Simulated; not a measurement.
# TiGe2: what a guessed cell relaxes into, part 4 of 4

Aim: relax a trial structure of TiGe2 and see where it ends.

DFT PBE, scalar-relativistic, plane waves, PAW.

### Step 6. Full relaxation

The end of the coarse run is made exact in the group found at a tolerance of 0.06 Å and reduced to its primitive cell.

File input.yaml:

```yaml
crystal:
  lattice:
    - [4.678227969, 0.0, 0.0]
    - [-2.3391139845, 4.0514642659, 0.0]
    - [0.0, 0.0, 2.6327325647]
  atoms:
    - { symbol: Ti, position: [0.0, 0.0, 0.5] }
    - { symbol: Ge, position: [0.6666666667, 0.3333333333, 0.0] }
    - { symbol: Ge, position: [0.3333333333, 0.6666666667, 0.0] }
basis:
  ecutwfc: 420
kpoints:
  mp_grid: { grid: [12, 12, 18] }
hamiltonian:
  xc: pbe
scf:
  occupations: { method: gaussian, width: 0.1 }
output:
  forces: true
  stress: true
  eigenvalues: true
relax:
  adjacent_minimum: "off"
  f_tol: 0.01
  max_steps: 80
  cell: { stress_tol: 0.05 }
```

Command:

```console
> dft run input.yaml --threads 1 --pin off --max-ram 2560MiB --backend cpu --events-out ev --progress --plain --runs-dir out
```

Log:

```text
Warning: RAYON_NUM_THREADS=1 ignored (pool sized by the plan → 1); use --threads N
Engine: dft, aarch64-unknown-linux-gnu
Pseudopotentials: kind: paw
Pseudopotential: Ti, paw, valence charge 12, recommended cutoff 420 eV (normal), Ti.paw
Pseudopotential: Ge, paw, valence charge 14, recommended cutoff 420 eV (normal), Ge.paw
Functional definition: PBE
  parameter kappa = 0.804
  parameter beta = 0.06672455060314922
  exchange = pbe_x(kappa = kappa, mu = beta*pi^2/3)
  correlation = pbe_c(beta = beta)
Crystal: 3 atoms, lattice volume = 49.900 Å³
Basis set: ecut = 420 eV, 975 PW (Γ), exchange–correlation on 64×64×36 points (8 copies of the dense FFT grid, shifted against one another)
Bands: 24, of which v1, the nominal top of the filled ones, is band 20 counted from 1 (19 counted from 0)
Symmetry: 24 space group operations
Space group: P6/mmm (ITA 191), of the structure as read, at distance tolerance 3.7e-5 Å
k-points: 190 of 2592
Non-local potential: Ti, projectors of the file, l = 0: 3, l = 1: 2, l = 2: 3, l = 3: 1
Non-local potential: Ge, projectors of the file, l = 0: 2, l = 1: 2, l = 2: 3, l = 3: 1
PAW form: soft (Blöchl's): semilocal exchange-correlation on the pseudo side does not see the compensation charge
PAW one-centre angular grid: Ti, 590 points (default); XC on 64 Gauss nodes
PAW one-centre angular grid: Ge, 590 points (default); XC on 64 Gauss nodes
Initial density: superposition of atomic densities (neutral atoms: chi_scale 0, normalization atom), corrected by the library's trained network
Initial wavefunctions: pseudopotential atomic-orbital guess
Functional: x = pbe(κ = 0.804, μ = 0.2195149727645171), c = pbe(β = 0.06672455060314922)
SCF iter   1: F=—  HF=-11089.888368 eV  |F-HF|=—  |Δ(HF+E_count)|=         —  Δρ=4.88e-3  dr2=2.13e-2  ethr=1.77e-3  ⟨swp⟩=5.1  Hψ=16362  notcnv=0
preconditioner: auto → none  [metal: Δε(μ)=0.017 eV  Ē_g=18.689 eV  σ=0.100 eV  W_gap=0.09  n_scr=8 (ndim 8)  ℏωp=29.7 eV  f_vac=0.000  D(μ)=1.80/eV (n_scr^D=8)  sad-step TF]
SCF iter   2: F=—  HF=-11089.887497 eV  |F-HF|=—  |Δ(HF+E_count)|=   8.71e-4  Δρ=3.49e-3  dr2=1.24e-2  ethr=5.33e-5  ⟨swp⟩=1.0  Hψ=6080  notcnv=0
SCF iter   3: F=—  HF=-11089.885988 eV  |F-HF|=—  |Δ(HF+E_count)|=   1.51e-3  Δρ=6.12e-4  dr2=9.23e-5  ethr=3.09e-5  ⟨swp⟩=2.0  Hψ=5075  notcnv=0  defer=2
SCF iter   4: F=—  HF=-11089.885939 eV  |F-HF|=—  |Δ(HF+E_count)|=   4.97e-5  Δρ=2.14e-4  dr2=1.30e-5  ethr=2.31e-7  ⟨swp⟩=2.0  Hψ=7605  notcnv=0  defer=2
SCF iter   5: F=—  HF=-11089.886000 eV  |F-HF|=—  |Δ(HF+E_count)|=   6.12e-5  Δρ=5.45e-5  dr2=7.15e-7  ethr=3.24e-8  ⟨swp⟩=2.0  Hψ=7522  notcnv=0  defer=2
SCF iter   6: F=-11089.885999 eV  HF=-11089.885999 eV  |F-HF|=2.61e-8  |Δ(HF+E_count)|=   4.86e-7  Δρ=8.73e-6  dr2=2.48e-8  ethr=2.50e-10  ⟨swp⟩=5.1  Hψ=18899  notcnv=0
SCF 1 converged in 6 iterations: F = -11089.885999 eV  dr2 = 2.48e-8
relax step   1: F+E_penalty+E_count = -11089.88599926 eV  Δ(F+E_penalty+E_count) = +0.000e0 eV  max|allowed force component| = 1.480e-16 eV/Å  Δτ_max = 0.0000 Å  P = +0.855 GPa  Ω = 49.900 Å³  (6 SCF iters, dr2 threshold 1.00e-7 eV, accepted)
Crystal: 3 atoms, lattice volume = 50.211 Å³
Initial density: handed on by an earlier stage of this run
Initial wavefunctions: those handed on with the density
iter 1 solved again at ethr=1.35e-5 eV; its pass at ethr=3.10e-3 eV (dr2=5.38e-3 eV) is discarded
SCF iter   1: F=—  HF=-11089.897140 eV  |F-HF|=—  |Δ(HF+E_count)|=         —  Δρ=2.22e-3  dr2=4.86e-3  ethr=1.35e-5  ⟨swp⟩=1.4  Hψ=22501  notcnv=0
preconditioner: auto → none  [metal: Δε(μ)=0.022 eV  Ē_g=18.734 eV  σ=0.100 eV  W_gap=0.12  n_scr=8 (ndim 8)  ℏωp=29.6 eV  f_vac=0.000  D(μ)=1.83/eV (n_scr^D=8)]
SCF iter   2: F=—  HF=-11089.896296 eV  |F-HF|=—  |Δ(HF+E_count)|=   8.44e-4  Δρ=6.03e-4  dr2=1.59e-4  ethr=1.21e-5  ⟨swp⟩=1.9  Hψ=4999  notcnv=0
SCF iter   3: F=—  HF=-11089.896367 eV  |F-HF|=—  |Δ(HF+E_count)|=   7.02e-5  Δρ=1.82e-4  dr2=7.52e-6  ethr=3.98e-7  ⟨swp⟩=2.7  Hψ=7250  notcnv=0
SCF iter   4: F=—  HF=-11089.896369 eV  |F-HF|=—  |Δ(HF+E_count)|=   2.05e-6  Δρ=4.89e-5  dr2=6.72e-7  ethr=1.88e-8  ⟨swp⟩=2.0  Hψ=7561  notcnv=0
iter 5 did not close the SCF: its close was put off for the readings that it lacked (scf_convergence_deferred on its scf_iter line)
SCF iter   5: F=-11089.896368 eV  HF=-11089.896368 eV  |F-HF|=1.69e-8  |Δ(HF+E_count)|=   1.64e-7  Δρ=1.12e-5  dr2=2.34e-8  ethr=1.68e-9  ⟨swp⟩=2.0  Hψ=7614  notcnv=0
SCF iter   6: F=-11089.896368 eV  HF=-11089.896368 eV  |F-HF|=8.73e-11  |Δ(HF+E_count)|=   2.00e-8  Δρ=1.88e-6  dr2=7.84e-10  ethr=5.85e-11  ⟨swp⟩=1.9  Hψ=14261  notcnv=0
SCF 2 converged in 6 iterations: F = -11089.896368 eV  dr2 = 7.84e-10
relax step   2: F+E_penalty+E_count = -11089.89636844 eV  Δ(F+E_penalty+E_count) = -1.037e-2 eV  max|allowed force component| = 9.869e-17 eV/Å  Δτ_max = 0.0000 Å  P = +0.116 GPa  Ω = 50.211 Å³  energy of the carried Pulay correction = -5.663e-5 eV  (6 SCF iters, dr2 threshold 3.00e-7 eV, accepted)
Crystal: 3 atoms, lattice volume = 50.223 Å³
Basis set: ecut = 420 eV, 987 PW (Γ), exchange–correlation on 64×64×36 points (8 copies of the dense FFT grid, shifted against one another)
iter 1 solved again at ethr=3.21e-7 eV; its pass at ethr=3.10e-3 eV (dr2=1.28e-4 eV) is discarded
SCF iter   1: F=—  HF=-11089.896764 eV  |F-HF|=—  |Δ(HF+E_count)|=         —  Δρ=4.83e-4  dr2=1.61e-4  ethr=3.21e-7  ⟨swp⟩=2.0  Hψ=22167  notcnv=0
preconditioner: auto → none  [metal: Δε(μ)=0.043 eV  Ē_g=18.698 eV  σ=0.100 eV  W_gap=0.24  n_scr=8 (ndim 8)  ℏωp=29.6 eV  f_vac=0.000  D(μ)=1.75/eV (n_scr^D=8)]
SCF iter   2: F=—  HF=-11089.896812 eV  |F-HF|=—  |Δ(HF+E_count)|=   4.81e-5  Δρ=1.48e-4  dr2=8.08e-6  ethr=3.21e-7  ⟨swp⟩=2.0  Hψ=5285  notcnv=0
SCF iter   3: F=—  HF=-11089.896811 eV  |F-HF|=—  |Δ(HF+E_count)|=   9.16e-7  Δρ=4.32e-5  dr2=4.17e-7  ethr=2.02e-8  ⟨swp⟩=2.3  Hψ=6785  notcnv=0
iter 4 did not close the SCF: its close was put off for the readings that it lacked (scf_convergence_deferred on its scf_iter line)
SCF iter   4: F=-11089.896811 eV  HF=-11089.896811 eV  |F-HF|=5.44e-8  |Δ(HF+E_count)|=   8.49e-8  Δρ=1.09e-5  dr2=3.44e-8  ethr=1.04e-9  ⟨swp⟩=2.0  Hψ=7553  notcnv=0
iter 5 did not close the SCF: its close was put off for the readings that it lacked (scf_convergence_deferred on its scf_iter line)
SCF iter   5: F=-11089.896811 eV  HF=-11089.896811 eV  |F-HF|=9.02e-10  |Δ(HF+E_count)|=   1.60e-8  Δρ=3.03e-6  dr2=1.75e-9  ethr=8.60e-11  ⟨swp⟩=2.0  Hψ=7602  notcnv=0
SCF iter   6: F=-11089.896811 eV  HF=-11089.896811 eV  |F-HF|=2.91e-11  |Δ(HF+E_count)|=   1.12e-9  Δρ=4.40e-7  dr2=4.69e-11  ethr=4.37e-12  ⟨swp⟩=1.0  Hψ=13482  notcnv=0
SCF 3 converged in 6 iterations: F = -11089.896811 eV  dr2 = 4.69e-11
relax step   3: F+E_penalty+E_count = -11089.89681125 eV  Δ(F+E_penalty+E_count) = -4.428e-4 eV  max|allowed force component| = 5.058e-16 eV/Å  Δτ_max = 0.0000 Å  P = +0.059 GPa  Ω = 50.223 Å³  energy of the carried Pulay correction = -5.734e-5 eV  (6 SCF iters, dr2 threshold 3.00e-7 eV, accepted)
Crystal: 3 atoms, lattice volume = 50.270 Å³
Basis set: ecut = 420 eV, 999 PW (Γ), exchange–correlation on 64×64×36 points (8 copies of the dense FFT grid, shifted against one another)
iter 1 solved again at ethr=4.47e-8 eV; its pass at ethr=3.10e-3 eV (dr2=1.79e-5 eV) is discarded
SCF iter   1: F=—  HF=-11089.896725 eV  |F-HF|=—  |Δ(HF+E_count)|=         —  Δρ=1.10e-4  dr2=1.57e-5  ethr=4.47e-8  ⟨swp⟩=2.0  Hψ=20515  notcnv=0
preconditioner: auto → none  [metal: Δε(μ)=0.044 eV  Ē_g=18.694 eV  σ=0.100 eV  W_gap=0.24  n_scr=8 (ndim 8)  ℏωp=29.6 eV  f_vac=0.000  D(μ)=1.73/eV (n_scr^D=8)]
SCF iter   2: F=—  HF=-11089.896811 eV  |F-HF|=—  |Δ(HF+E_count)|=   8.55e-5  Δρ=2.62e-5  dr2=4.89e-7  ethr=3.94e-8  ⟨swp⟩=2.0  Hψ=5017  notcnv=0
SCF iter   3: F=—  HF=-11089.896807 eV  |F-HF|=—  |Δ(HF+E_count)|=   3.87e-6  Δρ=5.35e-6  dr2=9.67e-9  ethr=1.22e-9  ⟨swp⟩=3.0  Hψ=7686  notcnv=0
iter 4 did not close the SCF: its close was put off for the readings that it lacked (scf_convergence_deferred on its scf_iter line)
SCF iter   4: F=-11089.896807 eV  HF=-11089.896807 eV  |F-HF|=1.29e-9  |Δ(HF+E_count)|=   4.12e-9  Δρ=2.46e-6  dr2=1.32e-9  ethr=2.42e-11  ⟨swp⟩=2.0  Hψ=7587  notcnv=0
iter 5 did not close the SCF: its close was put off for the readings that it lacked (scf_convergence_deferred on its scf_iter line)
SCF iter   5: F=-11089.896807 eV  HF=-11089.896807 eV  |F-HF|=7.28e-12  |Δ(HF+E_count)|=   1.54e-9  Δρ=4.03e-7  dr2=5.30e-11  ethr=3.29e-12  ⟨swp⟩=2.0  Hψ=7647  notcnv=0
SCF iter   6: F=-11089.896807 eV  HF=-11089.896807 eV  |F-HF|=3.64e-12  |Δ(HF+E_count)|=  2.55e-11  Δρ=6.38e-8  dr2=1.29e-12  ethr=1.00e-12  ⟨swp⟩=1.8  Hψ=10446  notcnv=0
SCF 4 converged in 6 iterations: F = -11089.896807 eV  dr2 = 1.29e-12
relax step   4: F+E_penalty+E_count = -11089.89680683 eV  Δ(F+E_penalty+E_count) = +4.424e-6 eV  max|allowed force component| = 2.097e-16 eV/Å  Δτ_max = 0.0000 Å  P = -0.029 GPa  Ω = 50.270 Å³  energy of the carried Pulay correction = -6.698e-5 eV  (6 SCF iters, dr2 threshold 1.23e-8 eV, accepted)
Initial wavefunctions: pseudopotential atomic-orbital guess (no wavefunctions were taken with the density)
iter 1 solved again at ethr=1.01e-8 eV; its pass at ethr=3.10e-3 eV (dr2=4.04e-6 eV) is discarded
SCF iter   1: F=—  HF=-11089.896563 eV  |F-HF|=—  |Δ(HF+E_count)|=         —  Δρ=3.52e-4  dr2=1.29e-6  ethr=1.01e-8  ⟨swp⟩=3.0  Hψ=28150  notcnv=0
preconditioner: auto → none  [metal: Δε(μ)=0.043 eV  Ē_g=18.692 eV  σ=0.100 eV  W_gap=0.24  n_scr=8 (ndim 8)  ℏωp=29.6 eV  f_vac=0.000  D(μ)=1.73/eV (n_scr^D=8)]
SCF iter   2: F=—  HF=-11089.896824 eV  |F-HF|=—  |Δ(HF+E_count)|=   2.61e-4  Δρ=1.76e-4  dr2=3.24e-7  ethr=3.23e-9  ⟨swp⟩=1.0  Hψ=4560  notcnv=0
SCF iter   3: F=—  HF=-11089.896876 eV  |F-HF|=—  |Δ(HF+E_count)|=   5.22e-5  Δρ=3.90e-6  dr2=3.97e-9  ethr=8.10e-10  ⟨swp⟩=1.0  Hψ=4560  notcnv=0
SCF iter   4: F=—  HF=-11089.896876 eV  |F-HF|=—  |Δ(HF+E_count)|=  4.53e-10  Δρ=3.90e-7  dr2=4.36e-11  ethr=9.92e-12  ⟨swp⟩=2.0  Hψ=7609  notcnv=0
iter 5 did not close the SCF: its close was put off for the readings that it lacked (scf_convergence_deferred on its scf_iter line)
SCF iter   5: F=-11089.896876 eV  HF=-11089.896876 eV  |F-HF|=1.82e-12  |Δ(HF+E_count)|=  1.27e-11  Δρ=1.53e-7  dr2=4.46e-12  ethr=1.00e-12  ⟨swp⟩=1.0  Hψ=4560  notcnv=0
iter 6 did not close the SCF: its close was put off for the readings that it lacked (scf_convergence_deferred on its scf_iter line)
SCF iter   6: F=-11089.896876 eV  HF=-11089.896876 eV  |F-HF|=1.82e-12  |Δ(HF+E_count)|=  5.46e-12  Δρ=2.94e-8  dr2=1.11e-13  ethr=1.00e-12  ⟨swp⟩=1.0  Hψ=4560  notcnv=0
iter 7 did not close the SCF: its close was put off for the readings that it lacked (scf_convergence_deferred on its scf_iter line)
SCF iter   7: F=-11089.896876 eV  HF=-11089.896876 eV  |F-HF|=1.82e-12  |Δ(HF+E_count)|=    0.00e0  Δρ=2.99e-9  dr2=5.07e-15  ethr=1.00e-12  ⟨swp⟩=1.0  Hψ=4560  notcnv=0
iter 8 did not close the SCF: its close was put off for the readings that it lacked (scf_convergence_deferred on its scf_iter line)
SCF iter   8: F=-11089.896876 eV  HF=-11089.896876 eV  |F-HF|=3.64e-12  |Δ(HF+E_count)|=  1.82e-12  Δρ=1.04e-9  dr2=2.67e-16  ethr=1.00e-12  ⟨swp⟩=1.0  Hψ=4560  notcnv=0
SCF iter   9: F=-11089.896876 eV  HF=-11089.896876 eV  |F-HF|=3.64e-12  |Δ(HF+E_count)|=    0.00e0  Δρ=1.09e-10  dr2=6.17e-18  ethr=1.00e-12  ⟨swp⟩=2.0  Hψ=10499  notcnv=0
SCF 5 converged in 9 iterations: F = -11089.896876 eV  dr2 = 6.17e-18
relax step   5: F+E_penalty+E_count = -11089.89687627 eV  Δ(F+E_penalty+E_count) = -6.945e-5 eV  max|allowed force component| = 7.401e-17 eV/Å  Δτ_max = 0.0000 Å  P = -0.029 GPa  Ω = 50.270 Å³  stress off target by 3.07e-2 GPa  SCF on the basis re-selected at this cell (its energy is not comparable with the rows above)  (9 SCF iters)
basis re-selected at this cell: Δ(F+E_penalty+E_count) = -6.945e-5 eV, ΔP = +0.000 GPa vs the last step (what re-selecting the basis moved, of the pressure what is left beyond the Pulay correction that the steps carried, after the strain that the cell walked since its last selection, with what the two solves' SCF thresholds leave and, on support functions, any second-order correction that the steps lacked; it is no measure of the basis error at this ecutwfc). This SCF's stress stands 3.07e-2 GPa from its target on what of the cell is left free (relax.cell.stress_tol is 5.00e-2 GPa) and its largest allowed force component is 7.40e-17 eV/Å (relax.f_tol is 1.00e-2 eV/Å): within both
SCF converged after 9 iterations
Free energy (F): -11089.896876 eV
Harris-Foulkes:  -11089.896876 eV  (|F-HF|=3.64e-12)
Internal energy: -11089.888220 eV  (E = F + TS)
E sigma→0 (E₀):  -11089.892548 eV
Entropy (-TS):   -0.008656 eV (-2.885 meV/atom)
Fermi energy:    13.316733 eV
--- Per-component energies (eV) ---
  E_band       = -324.826653
  E_kinetic    = 496.429111
  E_local      = -4902.249647  (includes V_loc(G=0)·N_el)
  E_nonlocal   = 844.425583
  E_hartree    = 2141.417468
  E_xc         = -249.969384
  E_vxc        = -253.008810  (∫ρ·V_xc dr)
  E_paw        = -5085.636439  (= ΣΔE_a)
  E_vpaw       = -793.258651  (= ΣTr[D̂ρ^β])
  E_aug_tail   = 0.000825  (compensation charges beyond the density's cutoff)
  E_ewald      = -4334.305737
  E_smearing   = -0.008656  (= −TS)
  E_closure    = -0.000000  (closes the sum)
  Σ components = -11089.896876   (vs F -11089.896876, Δ=0.00e0)
--- Forces (eV/Å), atoms counted from 1 ---
  atom   1  Ti     0.00000000     0.00000000     0.00000000
  atom   2  Ge     0.00000000    -0.00000000     0.00000000
  atom   3  Ge     0.00000000     0.00000000     0.00000000
  max |Σ_I F_I| component: 5.55e-17 eV/Å
--- Stress (GPa, compression-positive) ---
       -0.030707       0.000000       0.000000
        0.000000      -0.030707       0.000000
        0.000000       0.000000      -0.025345
  P = ⅓ Tr σ = -0.0289 GPa (-0.289 kbar)
--- Band table (eV; the first three rows and the last of 190) ---
  k-point 0: bands = ["-43.6295", "-19.9693", "-19.9693", "-19.3942", "-11.3974", "-11.3131", "-11.2457", "-11.2457", "-11.1996", "-11.1996", "-11.1800", "-11.1800", "-11.1535", "-11.1535", "0.4031", "6.9376", "8.8522", "8.8522", "11.9080", "12.7288", "12.7288", "15.8001", "15.8001", "16.1894"]
  k-point 1: bands = ["-43.6265", "-19.9667", "-19.9667", "-19.4168", "-11.3908", "-11.3059", "-11.2454", "-11.2454", "-11.2025", "-11.2025", "-11.1799", "-11.1799", "-11.1557", "-11.1557", "0.4674", "6.9986", "8.9139", "8.9139", "11.9974", "12.7061", "12.7061", "15.8328", "15.8328", "16.1797"]
  k-point 2: bands = ["-43.6179", "-19.9590", "-19.9590", "-19.4814", "-11.3718", "-11.2850", "-11.2447", "-11.2447", "-11.2110", "-11.2110", "-11.1794", "-11.1794", "-11.1621", "-11.1621", "0.6600", "7.1818", "9.0984", "9.0984", "12.2412", "12.6353", "12.6353", "15.9419", "15.9419", "16.1459"]
  k-point 189: bands = ["-43.5287", "-20.1123", "-19.8828", "-19.8828", "-11.3086", "-11.2945", "-11.2640", "-11.2640", "-11.2302", "-11.2302", "-11.2215", "-11.1066", "-11.0970", "-11.0970", "6.3324", "6.3324", "9.1618", "9.1618", "10.6590", "13.5534", "13.5534", "13.7199", "14.8088", "14.8088"]
--- Relaxed structure (4 steps of the walk, 4 accepted, 1 SCFs on fresh bases) ---
  F+E_penalty+E_count = -11089.89687627 eV   max|allowed force component| = 7.401e-17 eV/Å   (the final SCF, on the basis selected at the relaxed cell)
  cell:  # Å, volume = 50.2702 Å³
    - [4.654082939726954, 1.3052305038987198e-33, 0.0]
    - [-2.327041469863477, 4.030554057123302, 0.0]
    - [0.0, 0.0, 2.6798554936041747]
  atoms:
    - { symbol: Ti, position: [1.900449446005441e-35, 1.0563697567098722e-35, 0.5] }
    - { symbol: Ge, position: [0.6666666666666666, 0.3333333333333333, 0.0] }
    - { symbol: Ge, position: [0.3333333333333333, 0.6666666666666666, 0.0] }
```

It took 66 s on 1 thread of Arm Neoverse V1, shared host; peak memory 0.48 GiB.

Step by step:

```
step  energy from step 1 (eV/cell)  largest force component (eV/Å)  pressure (GPa)  volume (Å³)
   1                        0.0000                          0.0000            0.85        49.90
   2                       -0.0104                          0.0000            0.12        50.21
   3                       -0.0108                          0.0000            0.06        50.22
   4                       -0.0108                          0.0000           -0.03        50.27
   5                       -0.0109                          0.0000           -0.03        50.27
```

Step 1 is the start. Step 5 repeats the geometry before it on a plane-wave basis chosen anew for that cell, so its energy need not be comparable with the rows above.

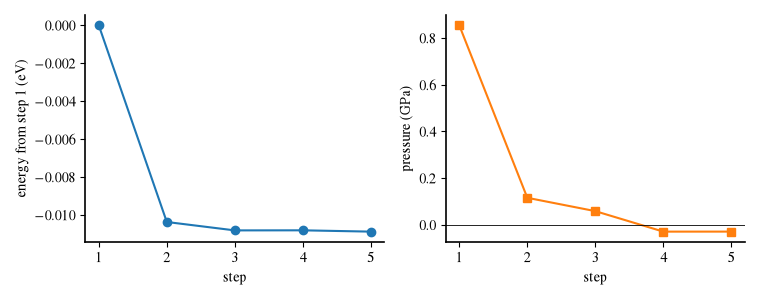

Energy and pressure along the relaxation.

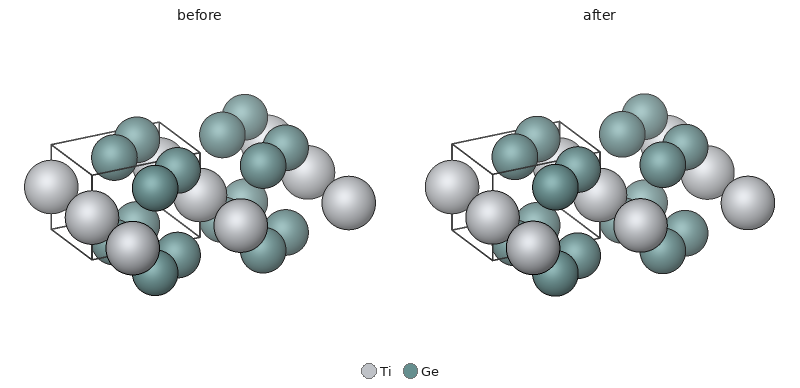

Before and after, at one scale. The change is too small to see at this scale.

|  | before | after | change |
| --- | --- | --- | --- |
| a (Å) | 4.678 | 4.654 | -0.5 % |
| b (Å) | 4.678 | 4.654 | -0.5 % |
| c (Å) | 2.633 | 2.680 | +1.8 % |
| volume (Å³/atom) | 16.63 | 16.76 | +0.7 % |
| shortest distance (Å) | 2.633 | 2.680 | +1.8 % |
| space group (0.01 Å) | P6/mmm | P6/mmm | same |

Forces and stress were held to the start's 24 operations: a distortion of lower symmetry was not tested.

### Step 7. Changing settings: xc_grid 2, mp_grid.shift [0.5, 0.5, 0.5], occupations.width 0.025

File input.yaml:

```yaml
crystal:
  lattice:
    - [4.6540829397, 0.0, 0.0]
    - [-2.3270414699, 4.0305540571, 0.0]
    - [0.0, 0.0, 2.6798554936]
  atoms:
    - { symbol: Ti, position: [0.0, 0.0, 0.5] }
    - { symbol: Ge, position: [0.6666666667, 0.3333333333, 0.0] }
    - { symbol: Ge, position: [0.3333333333, 0.6666666667, 0.0] }
basis:
  ecutwfc: 420
  xc_grid: 2
kpoints:
  mp_grid: { grid: [12, 12, 18], shift: [0.5, 0.5, 0.5] }
hamiltonian:
  xc: pbe
scf:
  occupations: { method: gaussian, width: 0.025 }
output:
  forces: true
  eigenvalues: true
  stress: true
```

Command:

```console
> dft run input.yaml --threads 1 --pin off --max-ram 2560MiB --backend cpu --events-out ev --progress --plain --runs-dir out
```

Log, cut to the lines that bear on the results:

```text
Warning: crystal.symmetry: narrowed to the stabiliser of the k-point mesh — unitary ops 24 → 8; excluded 16 operations that carry a point of the 12×12×18 mesh (shift [0.5, 0.5, 0.5]) off the mesh (the run samples exactly the mesh kpoints.mp_grid names, as under crystal.symmetry.detect: [...]
Warning: RAYON_NUM_THREADS=1 ignored (pool sized by the plan → 1); use --threads N
[...]
Pseudopotentials: kind: paw
Pseudopotential: Ti, paw, valence charge 12, recommended cutoff 420 eV (normal), Ti.paw
Pseudopotential: Ge, paw, valence charge 14, recommended cutoff 420 eV (normal), Ge.paw
[...]
SCF converged after 6 iterations
Free energy (F): -11089.891761 eV
[...]
E sigma→0 (E₀):  -11089.891494 eV
Entropy (-TS):   -0.000534 eV (-0.178 meV/atom)
Fermi energy:    13.358008 eV
[...]
--- Forces (eV/Å), atoms counted from 1 ---
  atom   1  Ti     0.00000000    -0.00000000     0.00000000
  atom   2  Ge    -0.00383206     0.00221244     0.00000000
  atom   3  Ge     0.00383206    -0.00221244     0.00000000
[...]
--- Stress (GPa, compression-positive) ---
        0.077920      -0.062225       0.000000
       -0.062225       0.006069      -0.000000
        0.000000      -0.000000      -0.714921
  P = ⅓ Tr σ = -0.2103 GPa (-2.103 kbar)
--- Band table (eV; the first three rows and the last of 378) ---
[... band rows left out ...]
[...]
```

It took 23 s on 1 thread of Arm Neoverse V1, shared host; peak memory 0.6 GiB.

```
    run     ending        energy change  pressure (GPa)  gap (eV)  force (eV/Å)  cycles  time
 step 6  converged                    0             0.0      0.00          0.00       -  66 s
variant  converged  +0.4 meV/atom (σ→0)            -0.2      0.00          0.00       6  23 s
```

Changing the k-point mesh and smearing leaves the energy as it was (+0.4 meV/atom).

### Step 8. Summary of results

The summary covers parts 1 to 4. Changes of volume or cell count from the first structure of part 1.

| quantity | value |
| --- | --- |
| symmetry at the end (tolerance 0.05 Å) | space group P6/mmm (No. 191) |
| conventional cell | a = 4.654 Å, b = 4.654 Å, c = 2.680 Å, α = 90.00°, β = 90.00°, γ = 120.00° |
| volume | 16.76 Å³/atom |
| energy over the elements | -0.09 eV/atom |
| gap on the mesh | none (metal) |

What this shows: The symmetry goes from space group P-3m1 (No. 164) to space group P6/mmm (No. 191), and the volume per atom shrinks by 18.4 % from the first guess. It lies below the elements, which doesn't yet make it stable: competing phases were not computed in this session. No finished test with a distortion of lower symmetry is shown, so the end may be a saddle point. Other magnetic orders were not searched.
